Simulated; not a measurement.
# Geometry relaxation, with input and output: Zr2N (part 1 of 2)

- system: Zr2N (6 atoms in the cell)
- method: DFT PBEsol, scalar-relativistic, plane waves, PAW, no spin polarisation

The structure derives from a Materials Project entry. It belongs to a series of runs on one base structure; here: cell and atoms relaxed tightly for response. Figures and captions count atoms from 1; the log counts them from 0 in places.

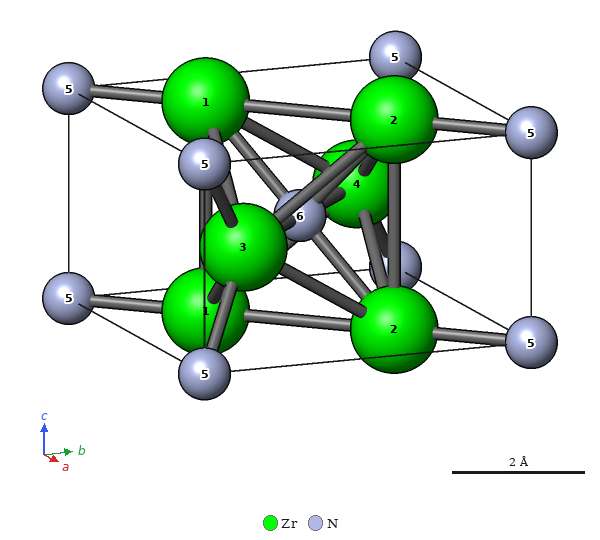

*The input geometry (ball-and-stick view of the cell of the calculation, seen slightly off an axis; atoms are numbered from 1 in the order of the input). An atom can appear more than once, as a periodic image.*

### The input
```yaml
crystal:
  lattice:
    - [5.3700487963, 0.0, 0.0]
    - [0.0, 5.3700487963, 0.0]
    - [0.0, 0.0, 3.272622977]
  atoms:
    - { symbol: Zr, position: [0.2962523342, 0.2962523342, 0.0] }
    - { symbol: Zr, position: [0.7037476658, 0.7037476658, 0.0] }
    - { symbol: Zr, position: [0.7962523342, 0.2037476658, 0.5] }
    - { symbol: Zr, position: [0.2037476658, 0.7962523342, 0.5] }
    - { symbol: "N", position: [0.0, 0.0, 0.0] }
    - { symbol: "N", position: [0.5, 0.5, 0.5] }
basis:
  ecutwfc: 420
kpoints:
  mp_grid: { grid: [8, 8, 12] }
hamiltonian:
  xc: pbesol
scf:
  occupations: { method: fermi_dirac, width: 0.15 }
output:
  forces: true
  stress: true
  eigenvalues: true
relax:
  adjacent_minimum: "off"
  f_tol: 0.001
  max_steps: 60
  cell: { stress_tol: 0.01 }
```

Machine: 4 threads of AMD EPYC (Zen 3), 144 GiB of memory available, shared host.

Command:
```bash
dft run input.yaml --threads 4 --pin off --max-ram 12288MiB --backend cpu --events-out ev --progress --plain --runs-dir out
```

### The program's output
```
band count auto-derived: 36 (N_el = 58.0; filled up to band 29; 35 by the electrons, moments and atoms)
Engine: dft, x86_64-unknown-linux-gnu
Pseudopotentials: kind: paw
Pseudopotential: Zr, paw, valence charge 12, recommended cutoff 420 eV (normal), Zr.paw
Pseudopotential: N, paw, valence charge 5, recommended cutoff 420 eV (normal), N.paw
Functional definition: PBEsol
  exchange = pbesol_x
  correlation = pbesol_c
Crystal: 6 atoms, lattice volume = 94.374 Å³
Basis set: ecut = 420 eV, 1859 PW (Γ), exchange–correlation on 72×72×48 points (8 copies of the dense FFT grid, shifted against one another)
Bands: 36, of which v1, the nominal top of the filled ones, is band 29 counted from 1 (28 counted from 0)
Symmetry: 16 space group operations
Space group: P42/mnm (ITA 136), of the structure as read, at distance tolerance 4.6e-5 Å
k-points: 105 of 768
Non-local potential: Zr, projectors of the file, l = 0: 3, l = 1: 2, l = 2: 2, l = 3: 2
Non-local potential: N, projectors of the file, l = 0: 2, l = 1: 2, l = 2: 1
PAW form: soft (Blöchl's): semilocal exchange-correlation on the pseudo side does not see the compensation charge
PAW frozen core: Zr, regenerated for the run's functional, and the local potential with it (the file was generated under x = pbe(κ = 0.804, μ = 0.2195149727645171), c = pbe(β = 0.06672455060314922))
PAW frozen core: N, regenerated for the run's functional, and the local potential with it (the file was generated under x = pbe(κ = 0.804, μ = 0.2195149727645171), c = pbe(β = 0.06672455060314922))
PAW one-centre angular grid: Zr, 590 points (default); XC on 64 Gauss nodes
PAW one-centre angular grid: N, 110 points (default); XC on 64 Gauss nodes
Initial density: superposition of atomic densities (neutral atoms: chi_scale 0, normalization atom), corrected by the library's trained network
Initial wavefunctions: pseudopotential atomic-orbital guess
Functional: x = pbesol(κ = 0.804, μ = 0.12345679012345678), c = pbesol(β = 0.046)
SCF iter   1: F=—  HF=-17279.888083 eV  |F-HF|=—  |Δ(HF+E_count)|=         —  Δρ=6.54e-3  dr2=2.41e-2  ethr=1.77e-3  ⟨swp⟩=4.3  Hψ=14055  notcnv=0
preconditioner: auto → Kerker (q_TF=auto, 2.516 Å⁻¹)  [metal: Δε(μ)=0.015 eV  Ē_g=6.955 eV  σ=0.150 eV  W_gap=0.03  n_scr=22 (ndim 8)  ℏωp=19.5 eV  f_vac=0.000  D(μ)=3.01/eV (n_scr^D=22)]
SCF iter   2: F=—  HF=-17279.883579 eV  |F-HF|=—  |Δ(HF+E_count)|=   4.50e-3  Δρ=3.96e-3  dr2=8.88e-3  ethr=4.16e-5  ⟨swp⟩=1.1  Hψ=4904  notcnv=0
SCF iter   3: F=—  HF=-17279.882333 eV  |F-HF|=—  |Δ(HF+E_count)|=   1.25e-3  Δρ=7.43e-4  dr2=5.32e-4  ethr=1.53e-5  ⟨swp⟩=3.0  Hψ=6657  notcnv=0
SCF iter   4: F=—  HF=-17279.882236 eV  |F-HF|=—  |Δ(HF+E_count)|=   9.71e-5  Δρ=2.58e-4  dr2=6.26e-5  ethr=9.17e-7  ⟨swp⟩=2.0  Hψ=4909  notcnv=0
SCF iter   5: F=—  HF=-17279.882167 eV  |F-HF|=—  |Δ(HF+E_count)|=   6.88e-5  Δρ=5.98e-5  dr2=3.34e-6  ethr=1.08e-7  ⟨swp⟩=2.2  Hψ=4886  notcnv=0
SCF iter   6: F=—  HF=-17279.882166 eV  |F-HF|=—  |Δ(HF+E_count)|=   9.35e-7  Δρ=1.08e-5  dr2=1.65e-7  ethr=5.76e-9  ⟨swp⟩=2.2  Hψ=5873  notcnv=0
SCF iter   7: F=-17279.882166 eV  HF=-17279.882166 eV  |F-HF|=2.85e-9  |Δ(HF+E_count)|=   4.20e-8  Δρ=2.33e-6  dr2=5.77e-9  ethr=1.72e-10  ⟨swp⟩=4.6  Hψ=11982  notcnv=0
SCF 1 converged in 7 iterations: F = -17279.882166 eV  dr2 = 5.77e-9
  greatest PAW one-centre occupation: 0.996 electrons in one spin orbital (limit 2), on the Zr atom at site 1 (counted from 0), in its partial waves of l = 0
relax step   1: F+E_penalty+E_count = -17279.88216590 eV  Δ(F+E_penalty+E_count) = +0.000e0 eV  max|allowed force component| = 2.529e-2 eV/Å  Δτ_max = 0.0000 Å  P = -0.020 GPa  Ω = 94.374 Å³  (7 SCF iters, dr2 threshold 1.00e-7 eV, accepted)
Crystal: 6 atoms, lattice volume = 94.320 Å³
Initial density: handed on by an earlier stage of this run
Initial wavefunctions: those handed on with the density
iter 1 solved again at ethr=9.39e-8 eV; its pass at ethr=3.10e-3 eV (dr2=5.45e-5 eV) is discarded
SCF iter   1: F=—  HF=-17279.882445 eV  |F-HF|=—  |Δ(HF+E_count)|=         —  Δρ=3.17e-4  dr2=5.36e-5  ethr=9.39e-8  ⟨swp⟩=2.8  Hψ=17915  notcnv=0
preconditioner: auto → Kerker (q_TF=auto, 2.516 Å⁻¹)  [metal: Δε(μ)=0.008 eV  Ē_g=6.933 eV  σ=0.150 eV  W_gap=0.01  n_scr=22 (ndim 8)  ℏωp=19.5 eV  f_vac=0.000  D(μ)=3.03/eV (n_scr^D=22)]
SCF iter   2: F=—  HF=-17279.882367 eV  |F-HF|=—  |Δ(HF+E_count)|=   7.76e-5  Δρ=1.71e-4  dr2=1.99e-5  ethr=9.24e-8  ⟨swp⟩=1.0  Hψ=3780  notcnv=0
SCF iter   3: F=—  HF=-17279.882358 eV  |F-HF|=—  |Δ(HF+E_count)|=   9.14e-6  Δρ=2.11e-5  dr2=5.11e-7  ethr=3.43e-8  ⟨swp⟩=2.0  Hψ=5124  notcnv=0
SCF iter   4: F=—  HF=-17279.882358 eV  |F-HF|=—  |Δ(HF+E_count)|=   1.83e-7  Δρ=6.41e-6  dr2=4.66e-8  ethr=8.82e-10  ⟨swp⟩=2.0  Hψ=5141  notcnv=0
SCF iter   5: F=-17279.882358 eV  HF=-17279.882358 eV  |F-HF|=3.82e-9  |Δ(HF+E_count)|=   9.20e-9  Δρ=2.66e-6  dr2=5.52e-9  ethr=6.89e-11  ⟨swp⟩=4.1  Hψ=11591  notcnv=0
SCF 2 converged in 5 iterations: F = -17279.882358 eV  dr2 = 5.52e-9
  greatest PAW one-centre occupation: 0.996 electrons in one spin orbital (limit 2), on the Zr atom at site 3 (counted from 0), in its partial waves of l = 0
relax step   2: F+E_penalty+E_count = -17279.88235767 eV  Δ(F+E_penalty+E_count) = -1.918e-4 eV  max|allowed force component| = 1.843e-3 eV/Å  Δτ_max = 0.0028 Å  P = +0.051 GPa  Ω = 94.320 Å³  energy of the carried Pulay correction = +6.782e-5 eV  (5 SCF iters, dr2 threshold 4.00e-8 eV, accepted)
Crystal: 6 atoms, lattice volume = 94.346 Å³
iter 1 solved again at ethr=1.46e-8 eV; its pass at ethr=3.10e-3 eV (dr2=8.45e-6 eV) is discarded
SCF iter   1: F=—  HF=-17279.882484 eV  |F-HF|=—  |Δ(HF+E_count)|=         —  Δρ=1.17e-4  dr2=1.04e-5  ethr=1.46e-8  ⟨swp⟩=3.2  Hψ=19175  notcnv=0
preconditioner: auto → Kerker (q_TF=auto, 2.516 Å⁻¹)  [metal: Δε(μ)=0.009 eV  Ē_g=6.932 eV  σ=0.150 eV  W_gap=0.02  n_scr=22 (ndim 8)  ℏωp=19.5 eV  f_vac=0.000  D(μ)=3.04/eV (n_scr^D=22)]
SCF iter   2: F=—  HF=-17279.882417 eV  |F-HF|=—  |Δ(HF+E_count)|=   6.69e-5  Δρ=6.26e-5  dr2=3.16e-6  ethr=1.46e-8  ⟨swp⟩=2.1  Hψ=4402  notcnv=0
SCF iter   3: F=—  HF=-17279.882416 eV  |F-HF|=—  |Δ(HF+E_count)|=   1.14e-6  Δρ=2.35e-5  dr2=5.98e-7  ethr=5.45e-9  ⟨swp⟩=2.2  Hψ=5728  notcnv=0
SCF iter   4: F=-17279.882416 eV  HF=-17279.882416 eV  |F-HF|=4.78e-9  |Δ(HF+E_count)|=   1.55e-7  Δρ=5.47e-6  dr2=1.85e-8  ethr=3.31e-10  ⟨swp⟩=4.1  Hψ=11862  notcnv=0
SCF 3 converged in 4 iterations: F = -17279.882416 eV  dr2 = 1.85e-8
relax step   3: F+E_penalty+E_count = -17279.88241572 eV  Δ(F+E_penalty+E_count) = -5.805e-5 eV  max|allowed force component| = 3.056e-4 eV/Å  Δτ_max = 0.0001 Å  P = -0.009 GPa  Ω = 94.346 Å³  energy of the carried Pulay correction = +3.453e-5 eV  (4 SCF iters, dr2 threshold 1.92e-7 eV, accepted)
Crystal: 6 atoms, lattice volume = 94.339 Å³
iter 1 solved again at ethr=2.41e-10 eV; its pass at ethr=3.10e-3 eV (dr2=1.40e-7 eV) is discarded
SCF iter   1: F=—  HF=-17279.882489 eV  |F-HF|=—  |Δ(HF+E_count)|=         —  Δρ=1.26e-5  dr2=1.19e-7  ethr=2.41e-10  ⟨swp⟩=2.0  Hψ=17802  notcnv=0
preconditioner: auto → Kerker (q_TF=auto, 2.516 Å⁻¹)  [metal: Δε(μ)=0.009 eV  Ē_g=6.933 eV  σ=0.150 eV  W_gap=0.02  n_scr=22 (ndim 8)  ℏωp=19.5 eV  f_vac=0.000  D(μ)=3.04/eV (n_scr^D=22)]
SCF iter   2: F=—  HF=-17279.882425 eV  |F-HF|=—  |Δ(HF+E_count)|=   6.41e-5  Δρ=4.91e-6  dr2=1.26e-8  ethr=2.04e-10  ⟨swp⟩=2.0  Hψ=4820  notcnv=0
SCF iter   3: F=—  HF=-17279.882425 eV  |F-HF|=—  |Δ(HF+E_count)|=   2.07e-9  Δρ=2.30e-6  dr2=3.84e-9  ethr=2.18e-11  ⟨swp⟩=1.0  Hψ=3780  notcnv=0
SCF iter   4: F=-17279.882425 eV  HF=-17279.882425 eV  |F-HF|=5.82e-11  |Δ(HF+E_count)|=  9.28e-10  Δρ=3.59e-7  dr2=1.25e-10  ethr=1.00e-12  ⟨swp⟩=3.0  Hψ=13782  notcnv=0
SCF 4 converged in 4 iterations: F = -17279.882425 eV  dr2 = 1.25e-10
relax step   4: F+E_penalty+E_count = -17279.88242528 eV  Δ(F+E_penalty+E_count) = -9.558e-6 eV  max|allowed force component| = 1.340e-4 eV/Å  Δτ_max = 0.0000 Å  P = +0.006 GPa  Ω = 94.339 Å³  energy of the carried Pulay correction = +4.398e-5 eV  (4 SCF iters, dr2 threshold 4.10e-10 eV, accepted)
Initial wavefunctions: pseudopotential atomic-orbital guess (no wavefunctions were taken with the density)
iter 1 solved again at ethr=1.37e-8 eV; its pass at ethr=3.10e-3 eV (dr2=7.92e-6 eV) is discarded
SCF iter   1: F=—  HF=-17279.882441 eV  |F-HF|=—  |Δ(HF+E_count)|=         —  Δρ=2.97e-6  dr2=9.94e-10  ethr=1.37e-8  ⟨swp⟩=3.5  Hψ=25267  notcnv=0
SCF iter   2: F=—  HF=-17279.882378 eV  |F-HF|=—  |Δ(HF+E_count)|=   6.28e-5  Δρ=1.70e-6  dr2=3.84e-10  ethr=1.71e-12  ⟨swp⟩=3.3  Hψ=9306  notcnv=0
SCF iter   3: F=—  HF=-17279.882378 eV  |F-HF|=—  |Δ(HF+E_count)|=  3.67e-10  Δρ=7.89e-7  dr2=7.31e-11  ethr=1.00e-12  ⟨swp⟩=1.9  Hψ=4019  notcnv=0
SCF iter   4: F=—  HF=-17279.882378 eV  |F-HF|=—  |Δ(HF+E_count)|=  1.02e-10  Δρ=9.79e-8  dr2=4.75e-12  ethr=1.00e-12  ⟨swp⟩=1.0  Hψ=3780  notcnv=0
SCF iter   5: F=-17279.882378 eV  HF=-17279.882378 eV  |F-HF|=7.28e-12  |Δ(HF+E_count)|=  3.64e-12  Δρ=2.80e-8  dr2=5.48e-13  ethr=1.00e-12  ⟨swp⟩=5.8  Hψ=13059  notcnv=0
SCF 5 converged in 5 iterations: F = -17279.882378 eV  dr2 = 5.48e-13
relax step   5: F+E_penalty+E_count = -17279.88237840 eV  Δ(F+E_penalty+E_count) = +4.688e-5 eV  max|allowed force component| = 1.330e-4 eV/Å  Δτ_max = 0.0000 Å  P = +0.006 GPa  Ω = 94.339 Å³  stress off target by 6.57e-3 GPa  SCF on the basis re-selected at this cell (its energy is not comparable with the rows above)  (5 SCF iters)
```

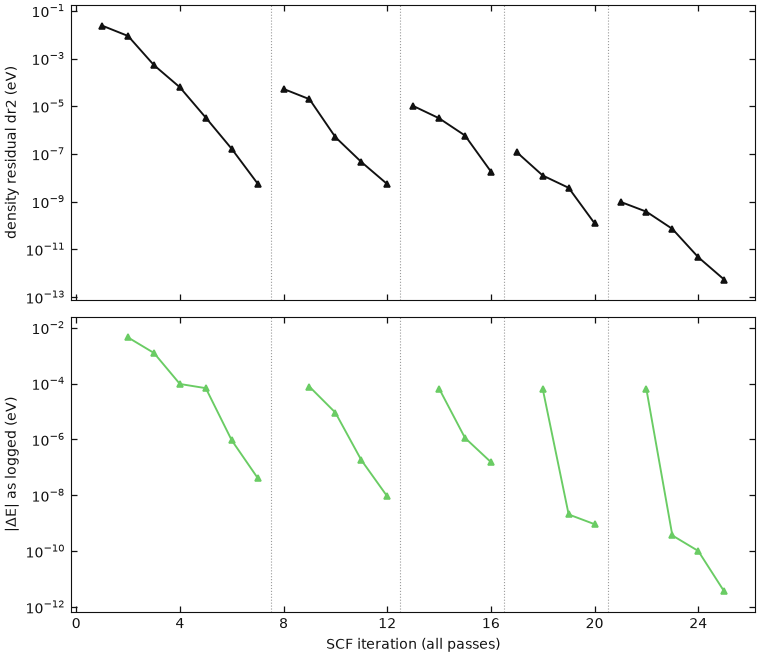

*Convergence of the self-consistent field: density residual dr2 and size of the energy change against the SCF iteration. The dotted lines part the SCF passes of the relaxation: geometry steps, rejected trials and re-solves on a re-selected basis.*

The 5 passes take 4 to 7 iterations each, 25 in all.

The PBEsol cell relaxation behind this (6 atoms in its input) took 28 s on 4 threads of AMD EPYC 7R43 (Zen 3). The machine was shared, and the program was a development build.
